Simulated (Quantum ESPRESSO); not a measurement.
Consider TiS2 (P-3m1).

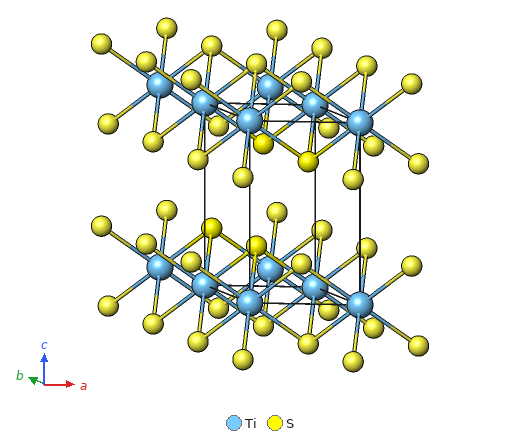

The structure (titanium blue, sulfur yellow). 1×2×1 cells are drawn. Some periodic images of atoms are drawn too.

```xyz
3
Lattice="3.4120 0.0000 0.0000 -1.7060 2.9549 0.0000 0.0000 0.0000 5.6950" Properties=species:S:1:pos:R:3 pbc="T T T"
Ti    0.0000    0.0000    0.0000
S     1.7060    0.9850    4.2713
S     0.0000    1.9699    1.4238
```

Absorber: atom 2, with 3 Ti at 2.43 Å (pyramidal, site symmetry 3m). Method: Quantum ESPRESSO XSpectra, LDA, excited-electron core hole (neutral cell), 9-atom cell with 5.9 Å between holes, 6×6×6 k points, dipole transitions, Lorentzian half width 0.3 eV up to 4 eV, rising linearly to 2.5 eV at 25 eV.

The database entry behind the starting cell is an old determination (1949), so it need not match the best structure at ambient conditions.

Q: Predict the near-edge structure at the S K edge.

Main maxima up to 24 eV above the zero (height): 1.1 eV (1.24), 2.8 eV (2.06), 9.6 eV (1.45) and 20.3 eV (1.08). A K edge sees empty p states; the first features are S p mixed into the empty d states of the Ti neighbours, and the broad ones above probably into the cations' higher empty bands. The total-energy difference is 2473.22 eV. One term is added: -16.82 eV, since the hole is spin-paired here and a spin-polarised one costs that much less in the free atom (computed apart). The photon energy is then 2456.39 eV. The functional leaves an error in such absolute values: in the free atom LDA prices this hole 9.1 eV below PBE (computed apart), and PBE is itself good to a few eV.

The S K spectrum (energy from the energy zero of the input (xe0, at the border of filled and empty states); intensity scaled to a mean of 1 over the first 20 eV; the points at xe0, where the cut of filled states can leave a spike, are interpolated; polarised curves are means over the symmetry-equivalent atoms):

```csv
E (eV),isotropic,ε ⊥ c,ε ∥ c
-2.0,0.05,0.05,0.04
-0.5,0.17,0.17,0.15
1.0,1.22,1.36,0.93
2.5,1.61,1.78,1.28
4.0,0.38,0.32,0.51
5.5,0.32,0.29,0.39
7.0,0.94,0.90,1.01
8.5,1.38,1.41,1.31
10.0,1.43,1.48,1.33
11.5,1.23,1.24,1.21
13.0,0.98,1.00,0.94
14.5,0.89,0.90,0.86
16.0,0.94,0.94,0.94
17.5,1.00,0.99,1.03
19.0,1.05,1.04,1.08
20.5,1.08,1.09,1.07
22.0,1.03,1.05,1.01
23.5,0.94,0.94,0.94
25.0,0.89,0.89,0.89
26.5,0.88,0.89,0.86
28.0,0.88,0.89,0.87
29.5,0.90,0.89,0.92
31.0,0.95,0.92,1.01
```

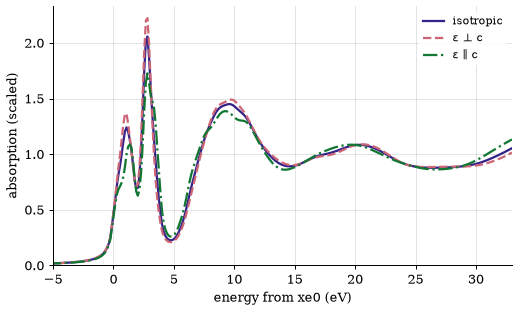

The S K edge.

The unit cell's mesh shows no gap over 0.35 eV. That is right for a metallic compound; for a small-gap or correlated insulator it would be the fault of the functional or of the assumed magnetic order, and the hole would be screened too well. The holes are only 5.9 Å apart, so the shape is probably not converged with cell size; no larger cell was run here. Lifetime broadening is put in by hand, and intensities beyond about 20 eV depend on it and on the partial waves. The structure is a published determination, not relaxed.

Measured cost of the runs behind these results (LDA, TiS2, cutoff 52 Ry), on shared hosts:

| program | run | atoms | k-mesh | core hole | hardware | wall time |
| --- | --- | --- | --- | --- | --- | --- |
| Quantum ESPRESSO's pw.x | SCF | 3 | 9×9×5 | – | 4 MPI ranks of Intel Xeon 6975P-C (Granite Rapids) | 7 s |
| Quantum ESPRESSO's pw.x | SCF | 9 | 5×5×5 | XCH | 4 MPI ranks of Intel Xeon 6975P-C (Granite Rapids) | 45 s |
| Quantum ESPRESSO's xspectra.x | a stored spectrum broadened anew | 9 | 6×6×6 | XCH | 1 thread of Intel Xeon 6975P-C (Granite Rapids) | 5.9 s |

Each time is that of one step. Some steps read the files of earlier runs, which need not all be listed here.

[Banner, clock and machine lines of the logs are left out without a mark of their own.]

[Logs are printed without paths, hosts, clocks, repeated set-up lines and the standing remarks that a program may print on its own settings, such as how far it seeks lower states.]

[Hosts, paths, dates, database ids (printed as entryN), source tags and the programs' standing remarks are cut or masked in the printed files.]

[Lists of maxima count a maximum above −3 eV only where it reaches 4 % of the highest in the window and stands out from its surroundings by 2 % of it (1.5 % where it reaches 55 %); shoulders and weaker maxima are passed over, and of the rest the first, up to two pre-edge ones and the few strongest are named.]

[This study's Quantum ESPRESSO runs used version 7.5.]
